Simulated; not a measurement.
# AlN (F-43m): V_N-Sb_Al, q = +1

One charge state (+1) of a complex in AlN (F-43m), run in a cell of 54 host atoms with 1 site emptied and Sb put on another atom's site.

Calculated with an electronic-structure code; plane-wave PAW DFT, r2SCAN; relaxation and single points of a defect supercell at fixed charge in a uniform background.

## (1) Set-up

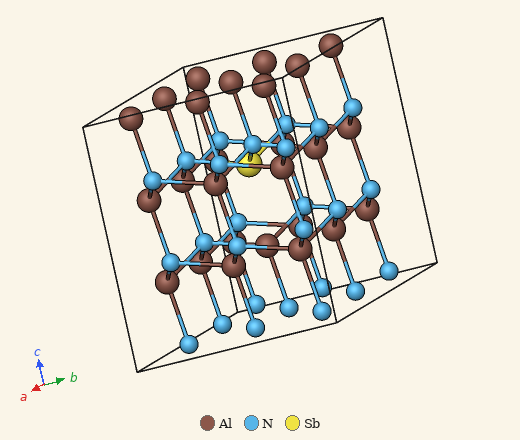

The starting structure, seen slightly off an axis (aluminium brown, nitrogen blue, antimony yellow).

The cell holds 53 atoms: 26 Al, 26 N and 1 Sb. Its edges and angles: a = 9.269 Å, b = 9.269 Å, c = 9.269 Å, α = 60.0°, β = 60.0°, γ = 60.0°. It derives from AlN (space group F-43m). Nearest the centre at fractional (0.375, 0.375, 0.542): Sb28 at 0.95 Å, Al27 at 2.38 Å, Al32 at 2.38 Å, Al44 at 2.38 Å, N24 at 2.38 Å, N12 at 2.38 Å, N29 at 2.38 Å, N16 at 3.23 Å. The cell carries charge +1.

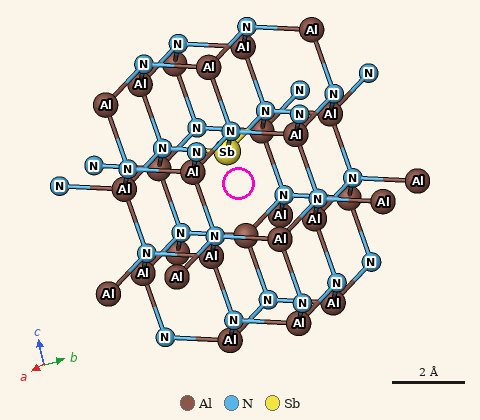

The atoms within 5 Å of the centre. A ring marks the centre wherever it is empty.

Coordinates:

```xyz
53
Lattice="0.0000 6.5542 6.5542 6.5542 0.0000 6.5542 6.5542 6.5542 0.0000" Properties=species:S:1:pos:R:3 pbc="T T T"
Al    0.0000    0.0000    0.0000
N     1.0924    1.0924    1.0924
Al    2.1847    2.1847    0.0000
N     3.2771    3.2771    1.0924
Al    4.3695    4.3695    0.0000
N     5.4618    5.4618    1.0924
Al    2.1847    0.0000    2.1847
N     3.2771    1.0924    3.2771
Al    4.3695    2.1847    2.1847
N     5.4618    3.2771    3.2771
Al    6.5542    4.3695    2.1847
N     7.6466    5.4618    3.2771
Al    4.3695    0.0000    4.3695
N     5.4618    1.0924    5.4618
Al    6.5542    2.1847    4.3695
N     7.6466    3.2771    5.4618
Al    8.7389    4.3695    4.3695
N     9.8313    5.4618    5.4618
Al    0.0000    2.1847    2.1847
N     1.0924    3.2771    3.2771
Al    2.1847    4.3695    2.1847
N     3.2771    5.4618    3.2771
Al    4.3695    6.5542    2.1847
N     5.4618    7.6466    3.2771
Al    2.1847    2.1847    4.3695
N     3.2771    3.2771    5.4618
Al    4.3695    4.3695    4.3695
Sb    6.5542    6.5542    4.3695
N     7.6466    7.6466    5.4618
Al    4.3695    2.1847    6.5542
N     5.4618    3.2771    7.6466
Al    6.5542    4.3695    6.5542
N     7.6466    5.4618    7.6466
Al    8.7389    6.5542    6.5542
N     9.8313    7.6466    7.6466
Al    0.0000    4.3695    4.3695
N     1.0924    5.4618    5.4618
Al    2.1847    6.5542    4.3695
N     3.2771    7.6466    5.4618
Al    4.3695    8.7389    4.3695
N     5.4618    9.8313    5.4618
Al    2.1847    4.3695    6.5542
N     3.2771    5.4618    7.6466
Al    4.3695    6.5542    6.5542
N     5.4618    7.6466    7.6466
Al    6.5542    8.7389    6.5542
N     7.6466    9.8313    7.6466
Al    4.3695    4.3695    8.7389
N     5.4618    5.4618    9.8313
Al    6.5542    6.5542    8.7389
N     7.6466    7.6466    9.8313
Al    8.7389    8.7389    8.7389
N     9.8313    9.8313    9.8313
```

Screening for the image-charge correction: ε∞ = 4.64, ε0 = 8.51, computed on the host (DFPT, PBEsol, on the r2SCAN cell), and a cell off the functional's own equilibrium shifts the ionic part.

The cell's shortest repeat is 9.3 Å.

## (2) Relaxation, r2SCAN

Each atom starts 0.05 Å or so off its site in a random direction: a symmetric start keeps its symmetry, and would miss off-centre moves and Jahn–Teller distortions. Forces are taken at one point at (¼, ¼, ¼). The cell holds 1 electron fewer than the neutral one, with a uniform background that keeps it neutral on the whole.

qp1.relax/input.yaml reads:

```yaml
crystal:
  lattice:
    - [0.0, 6.55418986, 6.55418986]
    - [6.55418986, 0.0, 6.55418986]
    - [6.55418986, 6.55418986, 0.0]
  atoms:
    - { symbol: Al, position: [0.0, 0.0, 0.0] }
    - { symbol: "N", position: [0.08333333, 0.08333333, 0.08333333] }
    - { symbol: Al, position: [0.0, 0.0, 0.33333333] }
    - { symbol: "N", position: [0.08333333, 0.08333333, 0.41666667] }
    - { symbol: Al, position: [0.0, 0.0, 0.66666667] }
    - { symbol: "N", position: [0.08333333, 0.08333333, 0.75] }
    - { symbol: Al, position: [0.0, 0.33333333, 0.0] }
    - { symbol: "N", position: [0.08333333, 0.41666667, 0.08333333] }
    - { symbol: Al, position: [0.0, 0.33333333, 0.33333333] }
    - { symbol: "N", position: [0.08333333, 0.41666667, 0.41666667] }
    - { symbol: Al, position: [0.0, 0.33333333, 0.66666667] }
    - { symbol: "N", position: [0.08333333, 0.41666667, 0.75] }
    - { symbol: Al, position: [0.0, 0.66666667, 0.0] }
    - { symbol: "N", position: [0.08333333, 0.75, 0.08333333] }
    - { symbol: Al, position: [0.0, 0.66666667, 0.33333333] }
    - { symbol: "N", position: [0.08333333, 0.75, 0.41666667] }
    - { symbol: Al, position: [0.0, 0.66666667, 0.66666667] }
    - { symbol: "N", position: [0.08333333, 0.75, 0.75] }
    - { symbol: Al, position: [0.33333333, 0.0, 0.0] }
    - { symbol: "N", position: [0.41666667, 0.08333333, 0.08333333] }
    - { symbol: Al, position: [0.33333333, 0.0, 0.33333333] }
    - { symbol: "N", position: [0.41666667, 0.08333333, 0.41666667] }
    - { symbol: Al, position: [0.33333333, 0.0, 0.66666667] }
    - { symbol: "N", position: [0.41666667, 0.08333333, 0.75] }
    - { symbol: Al, position: [0.33333333, 0.33333333, 0.0] }
    - { symbol: "N", position: [0.41666667, 0.41666667, 0.08333333] }
    - { symbol: Al, position: [0.33333333, 0.33333333, 0.33333333] }
    - { symbol: Sb, position: [0.33333333, 0.33333333, 0.66666667] }
    - { symbol: "N", position: [0.41666667, 0.41666667, 0.75] }
    - { symbol: Al, position: [0.33333333, 0.66666667, 0.0] }
    - { symbol: "N", position: [0.41666667, 0.75, 0.08333333] }
    - { symbol: Al, position: [0.33333333, 0.66666667, 0.33333333] }
    - { symbol: "N", position: [0.41666667, 0.75, 0.41666667] }
    - { symbol: Al, position: [0.33333333, 0.66666667, 0.66666667] }
    - { symbol: "N", position: [0.41666667, 0.75, 0.75] }
    - { symbol: Al, position: [0.66666667, 0.0, 0.0] }
    - { symbol: "N", position: [0.75, 0.08333333, 0.08333333] }
    - { symbol: Al, position: [0.66666667, 0.0, 0.33333333] }
    - { symbol: "N", position: [0.75, 0.08333333, 0.41666667] }
    - { symbol: Al, position: [0.66666667, 0.0, 0.66666667] }
    - { symbol: "N", position: [0.75, 0.08333333, 0.75] }
    - { symbol: Al, position: [0.66666667, 0.33333333, 0.0] }
    - { symbol: "N", position: [0.75, 0.41666667, 0.08333333] }
    - { symbol: Al, position: [0.66666667, 0.33333333, 0.33333333] }
    - { symbol: "N", position: [0.75, 0.41666667, 0.41666667] }
    - { symbol: Al, position: [0.66666667, 0.33333333, 0.66666667] }
    - { symbol: "N", position: [0.75, 0.41666667, 0.75] }
    - { symbol: Al, position: [0.66666667, 0.66666667, 0.0] }
    - { symbol: "N", position: [0.75, 0.75, 0.08333333] }
    - { symbol: Al, position: [0.66666667, 0.66666667, 0.33333333] }
    - { symbol: "N", position: [0.75, 0.75, 0.41666667] }
    - { symbol: Al, position: [0.66666667, 0.66666667, 0.66666667] }
    - { symbol: "N", position: [0.75, 0.75, 0.75] }
  host:
    repeats: [3, 3, 3]
    atoms:
      - { symbol: Al, position: [0.0, 0.0, 0.0] }
      - { symbol: "N", position: [0.25, 0.25, 0.25] }
total_charge: 1
basis:
  ecutwfc: 500
  xc_grid: 2
hamiltonian:
  xc: r2scan
  pseudopotentials: { kind: paw, paw: { folder: soft_1 } }
kpoints:
  mp_grid: { grid: [1, 1, 1], shift: [0.25, 0.25, 0.25] }
scf:
  occupations: { method: fixed }
  max_iter: 60
output:
  forces: true
  charged_corrections:
    epsilon: 4.64
    static_epsilon: 8.51
    defect_position: [0.375, 0.375, 0.541667]
relax:
  f_tol: 0.02
  max_steps: 80
  random_displacement: { amplitude: 0.05, seed: 7188 }
checkpoint:
  write: "../qp1.relax.run"
  compress: false
  write_wavefunctions: true
  write_every: 100000
```

The run is started by

```console
$ dft run input.yaml --threads 4 --pin off --max-ram 7536MiB --backend cpu --events-out ev --progress --plain --runs-dir out
```

Numbers of over 12 decimals in the logs are rounded to 6 here.

The program printed:

```text
[... repeated set-up lines and file paths are left out, and long positions are rounded to six places ...]
Engine: dft, x86_64-unknown-linux-gnu
Pseudopotentials: kind: paw
Pseudopotential: Al, paw, valence charge 3, recommended cutoff 500 eV (meta_gga), soft_1/Al.paw
Pseudopotential: N, paw, valence charge 5, recommended cutoff 500 eV (meta_gga), soft_1/N.paw
Pseudopotential: Sb, paw, valence charge 15, recommended cutoff 500 eV (meta_gga), soft_1/Sb.paw
Functional definition: r2SCAN
  parameter k0 = 0.174
  parameter k1 = 0.065
  parameter a1 = 4.9479
  exchange = r2scan_x(k0 = k0, k1 = k1, a1 = a1)
  correlation = r2scan_c
Crystal: 53 atoms, lattice volume = 563.102 Å³
Basis set: ecut = 500 eV, 14331 PW (Γ), exchange–correlation on 144×144×144 points (8 copies of the dense FFT grid, shifted against one another)
Bands: 164, of which v1, the nominal top of the filled ones, is band 111 counted from 1 (110 counted from 0)
Symmetry: 1 space group operations
k-points: 1
Non-local potential: Al, projectors of the file, l = 0: 2, l = 1: 2, l = 2: 1
Non-local potential: N, projectors of the file, l = 0: 2, l = 1: 2, l = 2: 1
Non-local potential: Sb, projectors of the file, l = 0: 2, l = 1: 2, l = 2: 2, l = 3: 1
PAW form: soft (Blöchl's): semilocal exchange-correlation on the pseudo side does not see the compensation charge
PAW frozen core: Al, regenerated for the run's functional (the file was generated under x = pbe(κ = 0.804, μ = 0.219515), c = pbe(β = 0.066725))
PAW frozen core: N, regenerated for the run's functional (the file was generated under x = pbe(κ = 0.804, μ = 0.219515), c = pbe(β = 0.066725))
PAW frozen core: Sb, regenerated for the run's functional (the file was generated under x = pbe(κ = 0.804, μ = 0.219515), c = pbe(β = 0.066725))
PAW one-centre angular grid: Al, 302 points (default); XC on 160 Gauss nodes
PAW one-centre angular grid: N, 302 points (default); XC on 160 Gauss nodes
PAW one-centre angular grid: Sb, 590 points (default); XC on 160 Gauss nodes
Initial density: superposition of atomic densities (chi_scale 0.1, normalization cell, long waves kept (reshape's long-wave potential 0.23 eV rms))
Initial wavefunctions: pseudopotential atomic-orbital guess
Functional: x = r2scan, c = r2scan; τ floored in thin density (d = 2e-4 eV/Å³)
SCF iter   1: F=—  HF=-30666.185545 eV  |F-HF|=—  |Δ(HF+E_count)|=         —  Δρ=1.38e-1  dr2=1.32e2  dr2_τ=1.49e1  ethr=3.10e-3  ⟨swp⟩=4.0  Hψ=561  notcnv=0  defer=50
preconditioner: auto → Resta (q_TF=auto, 2.336 Å⁻¹)  ε∞=3.3  [insulator: Δε(μ)=0.711 eV  Ē_g=15.096 eV  n_scr=112 (ndim 8)  ℏωp=22.8 eV  f_vac=0.000  ε∞_Penn≈3.3]
SCF iter   2: F=—  HF=-30633.370381 eV  |F-HF|=—  |Δ(HF+E_count)|=    3.28e1  Δρ=4.75e-2  dr2=8.85e0  dr2_τ=2.94e0  ethr=3.10e-3  ⟨swp⟩=4.0  Hψ=397  notcnv=0  defer=50
SCF iter   3: F=—  HF=-30635.743169 eV  |F-HF|=—  |Δ(HF+E_count)|=    2.37e0  Δρ=2.43e-2  dr2=2.20e0  dr2_τ=1.15e-1  ethr=3.10e-3  ⟨swp⟩=3.0  Hψ=286  notcnv=0  defer=50
SCF iter   4: F=—  HF=-30636.024821 eV  |F-HF|=—  |Δ(HF+E_count)|=   2.82e-1  Δρ=2.50e-3  dr2=2.90e-2  dr2_τ=3.54e-3  ethr=9.89e-4  ⟨swp⟩=3.0  Hψ=228  notcnv=0  defer=50
SCF iter   5: F=—  HF=-30636.025923 eV  |F-HF|=—  |Δ(HF+E_count)|=   1.10e-3  Δρ=9.80e-4  dr2=5.41e-3  dr2_τ=7.35e-4  ethr=1.31e-5  ⟨swp⟩=3.0  Hψ=231  notcnv=0  defer=51
SCF iter   6: F=—  HF=-30636.025519 eV  |F-HF|=—  |Δ(HF+E_count)|=   4.04e-4  Δρ=3.05e-4  dr2=5.51e-4  dr2_τ=5.81e-5  ethr=2.44e-6  ⟨swp⟩=2.0  Hψ=272  notcnv=0  defer=51
SCF iter   7: F=—  HF=-30636.025603 eV  |F-HF|=—  |Δ(HF+E_count)|=   8.39e-5  Δρ=9.68e-5  dr2=5.80e-5  dr2_τ=5.77e-6  ethr=2.48e-7  ⟨swp⟩=2.0  Hψ=225  notcnv=0  defer=51
SCF iter   8: F=-30636.025605 eV  HF=-30636.025610 eV  |F-HF|=5.02e-6  |Δ(HF+E_count)|=   7.22e-6  Δρ=3.98e-5  dr2=9.65e-6  dr2_τ=1.31e-6  ethr=4.50e-9  ⟨swp⟩=5.0  Hψ=579  notcnv=0
SCF 1 converged in 8 iterations: F = -30636.025605 eV  dr2 = 9.65e-6
  greatest PAW one-centre occupation: 0.996 electrons in one spin orbital (limit 2), on the Sb atom at site 27 (counted from 0), in its partial waves of l = 2
relax step   1: F+E_penalty+E_count = -30636.02560527 eV  Δ(F+E_penalty+E_count) = +0.000e0 eV  max|allowed force component| = 5.586e0 eV/Å  Δτ_max = 0.0000 Å  (8 SCF iters, dr2 threshold 1.00e-5 eV, accepted)
[... the SCF cycles and remarks between the steps are left out from here to the last step ...]
relax step   2: F+E_penalty+E_count = -30638.41043446 eV  Δ(F+E_penalty+E_count) = -2.385e0 eV  max|allowed force component| = 1.057e0 eV/Å  Δτ_max = 0.1494 Å  (6 SCF iters, dr2 threshold 1.00e-4 eV, accepted)
relax step   3: F+E_penalty+E_count = -30638.79874332 eV  Δ(F+E_penalty+E_count) = -3.883e-1 eV  max|allowed force component| = 8.137e-1 eV/Å  Δτ_max = 0.2000 Å  (6 SCF iters, dr2 threshold 6.98e-5 eV, accepted)
relax step   4: F+E_penalty+E_count = -30638.85182892 eV  Δ(F+E_penalty+E_count) = -5.309e-2 eV  max|allowed force component| = 5.872e-1 eV/Å  Δτ_max = 0.1773 Å  (6 SCF iters, dr2 threshold 4.14e-5 eV, accepted)
relax step   5: F+E_penalty+E_count = -30638.95245863 eV  Δ(F+E_penalty+E_count) = -1.006e-1 eV  max|allowed force component| = 7.119e-2 eV/Å  Δτ_max = 0.0762 Å  (5 SCF iters, dr2 threshold 1.00e-4 eV, accepted)
relax step   6: F+E_penalty+E_count = -30638.95336582 eV  Δ(F+E_penalty+E_count) = -9.072e-4 eV  max|allowed force component| = 2.350e-2 eV/Å  Δτ_max = 0.0043 Å  (6 SCF iters, accepted)
SCF iter   1: F=—  HF=-30638.953754 eV  |F-HF|=—  |Δ(HF+E_count)|=         —  Δρ=1.78e-4  dr2=1.66e-4  dr2_τ=3.76e-4  ethr=7.90e-7  ⟨swp⟩=5.0  Hψ=326  notcnv=0  defer=51
SCF iter   2: F=—  HF=-30638.953752 eV  |F-HF|=—  |Δ(HF+E_count)|=   2.01e-6  Δρ=8.72e-5  dr2=3.60e-5  dr2_τ=1.36e-6  ethr=7.46e-8  ⟨swp⟩=2.0  Hψ=283  notcnv=0  defer=49
SCF iter   3: F=—  HF=-30638.953517 eV  |F-HF|=—  |Δ(HF+E_count)|=   2.35e-4  Δρ=3.23e-5  dr2=5.55e-6  dr2_τ=8.61e-7  ethr=1.62e-8  ⟨swp⟩=2.0  Hψ=227  notcnv=0  defer=48
SCF iter   4: F=—  HF=-30638.953517 eV  |F-HF|=—  |Δ(HF+E_count)|=   6.18e-8  Δρ=9.82e-6  dr2=4.07e-7  dr2_τ=4.50e-8  ethr=2.50e-9  ⟨swp⟩=2.0  Hψ=224  notcnv=0  defer=48
SCF iter   5: F=-30638.953517 eV  HF=-30638.953517 eV  |F-HF|=4.12e-9  |Δ(HF+E_count)|=   9.14e-8  Δρ=2.95e-6  dr2=4.68e-8  dr2_τ=5.59e-9  ethr=4.50e-11  ⟨swp⟩=4.0  Hψ=496  notcnv=0
SCF 7 converged in 5 iterations: F = -30638.953517 eV  dr2 = 4.68e-8
relax step   7: F+E_penalty+E_count = -30638.95351712 eV  Δ(F+E_penalty+E_count) = -1.513e-4 eV  max|allowed force component| = 7.323e-3 eV/Å  Δτ_max = 0.0024 Å  (5 SCF iters, accepted)
NSCF: frozen V_eff on 1 k-points
the band table was solved once a step of the walk had ended and its energy, with any forces and stress, was formed, with the checks that follow a solve (956 applications of the Hamiltonian). They found nothing against the state; [...]
iter 1 solved again at ethr=2.11e-11 eV; its pass at ethr=3.10e-3 eV (dr2=4.68e-8 eV) is discarded
SCF iter   1: F=—  HF=-30638.953517 eV  |F-HF|=—  |Δ(HF+E_count)|=         —  Δρ=2.95e-6  dr2=4.68e-8  dr2_τ=5.59e-9  ethr=2.11e-11  ⟨swp⟩=1.0  Hψ=457  notcnv=0
SCF iter   2: F=-30638.953517 eV  HF=-30638.953517 eV  |F-HF|=6.43e-9  |Δ(HF+E_count)|=   4.92e-9  Δρ=1.43e-6  dr2=1.05e-8  dr2_τ=9.97e-10  ethr=2.11e-11  ⟨swp⟩=4.0  Hψ=470  notcnv=0
SCF 8 converged in 2 iterations: F = -30638.953517 eV  dr2 = 1.05e-8
NSCF: frozen V_eff on 1 k-points
the band table was solved once a step of the walk had ended and its energy, with any forces and stress, was formed, with the checks that follow a solve (638 applications of the Hamiltonian). They found nothing against the state; [...]
SCF converged after 2 iterations
Free energy (F): -30638.953517 eV
Harris-Foulkes:  -30638.953517 eV  (|F-HF|=6.43e-9)
Internal energy: -30638.953517 eV  (E = F + TS)
E sigma→0 (E₀):  -30638.953517 eV
Fermi energy:    9.790674 eV
--- Per-component energies (eV) ---
  E_band       = 156.752405
  E_kinetic    = 4261.991569
  E_local      = -7464.141981  (includes V_loc(G=0)·N_el)
  E_nonlocal   = 1523.498897
  E_hartree    = 2911.645910
  E_xc         = -2585.290051
  E_vxc        = -3147.060600  (∫ρ·V_xc dr)
  E_paw        = -20296.482417  (= ΣΔE_a)
  E_vpaw       = -1008.960650  (= ΣTr[D̂ρ^β])
  E_aug_tail   = -0.000064  (compensation charges beyond the density's cutoff)
  E_vtau       = 168.132972  (kinetic-family band-sum trace: ∫τ·v_τ [+ j·A + Jᵃ·Aᵃ] dr)
  E_ewald      = -8988.349942
  E_core_change = -1.825438  (= ΣΔE_core)
  E_smearing   = -0.000000  (= −TS)
  E_closure    = -0.000000  (closes the sum)
  E_deformation_potential = 17.366223  (in the stress; not in F)
  Σ components = -30638.953517   (vs F -30638.953517, Δ=0.00e0)
--- Forces (eV/Å), atoms counted from 1 ---
  atom   1  Al     0.00005033    -0.00090680     0.00209835
  atom   2  N     -0.00043607    -0.00009887    -0.00064193
  [... 9 atoms left out ...]
  atom  12  N     -0.00285112     0.00194377    -0.00017135
  [... 11 atoms left out ...]
  atom  24  N      0.00116276    -0.00195460     0.00193534
  [... 2 atoms left out ...]
  atom  27  Al     0.00419912     0.00197460    -0.00049841
  atom  28  Sb    -0.00087377    -0.00076099     0.00201147
  atom  29  N     -0.00219060    -0.00140467    -0.00505155
  [... 2 atoms left out ...]
  atom  32  Al     0.00414032    -0.00025993    -0.00391974
  atom  33  N     -0.00004304    -0.00079370     0.00200150
  atom  34  Al     0.00032831    -0.00265935     0.00366309
  [... 9 atoms left out ...]
  atom  44  Al     0.00000231     0.00748002    -0.00052289
  [... 1 atom left out ...]
  atom  46  Al    -0.00115607     0.00208808     0.00358442
  [... 7 atoms left out ...]
  max |Σ_I F_I| component: 8.45e-3 eV/Å
--- Charged-cell corrections in eV (Makov–Payne, q = +1.000 e, ε = 8.510) ---
  F (periodic)     = -30638.953517  (uncorrected; the corrections below are reported, never added to it)
  E_corr1          = +0.295917  (monopole, q²α_M/2εL)
  F Makov-Payne    = -30638.657600  (F + E_corr1; no measured alignment; for a localised charge, not one spread in a band: unchecked)
  no potential alignment in this run, which stands beside a crystal: run the host's input off dft write-host-input, and read the two finished runs by dft place-levels (neither reads a slab, a wire or a sheet, whose cell leaves a vacuum)
--- Band table (eV) ---
  k-point 0: bands = ["-21.4591", "-21.4302", "-21.3634", "-21.3446", [... 156 left out ...] "18.1529", "18.4800", "18.5618", "18.6073"]
--- Relaxed structure (7 steps of the walk, 7 accepted, 0 SCFs on fresh bases) ---
  F+E_penalty+E_count = -30638.95351712 eV   max|allowed force component| = 7.323e-3 eV/Å
  atoms:
    - { symbol: Al, position: [-0.001354, -0.001227, 0.000870] }
    - { symbol: N, position: [0.081517, 0.081653, 0.086507] }
    [... 9 atoms left out ...]
    - { symbol: N, position: [0.073659, 0.415666, 0.757504] }
    [... 11 atoms left out ...]
    - { symbol: N, position: [0.415523, 0.073820, 0.757496] }
    [... 2 atoms left out ...]
    - { symbol: Al, position: [0.339167, 0.339224, 0.321155] }
    - { symbol: Sb, position: [0.344289, 0.344467, 0.653577] }
    - { symbol: N, position: [0.420736, 0.420865, 0.771501] }
    [... 2 atoms left out ...]
    - { symbol: Al, position: [0.335686, 0.666467, 0.321449] }
    - { symbol: N, position: [0.415348, 0.743321, 0.417620] }
    - { symbol: Al, position: [0.332148, 0.670527, 0.668153] }
    [... 9 atoms left out ...]
    - { symbol: Al, position: [0.666258, 0.335822, 0.321431] }
    [... 1 atom left out ...]
    - { symbol: Al, position: [0.670399, 0.332275, 0.668133] }
    [... 7 atoms left out ...]
```

The job ended after 49 s (4 threads of Intel Xeon Platinum 8223CL at 3.00GHz (Skylake/Cascade Lake), shared host; peak memory 1.3 GiB).

(Part 1 of 2 ends here.)

[Logs are printed without paths, hosts, clocks, repeated set-up lines and the standing remarks that a program may print on its own settings, such as how far it seeks lower states.]

[Hosts, paths, dates, database ids (printed as entryN), source tags and the programs' standing remarks are cut or masked in the printed files.]

[A defect's name tells the site on which it was built; relaxed atoms can leave that site.]

[For some hosts the program warned that the k-mesh of the response run may be too coarse for force constants and the static dielectric constant; such warnings are not shown here.]
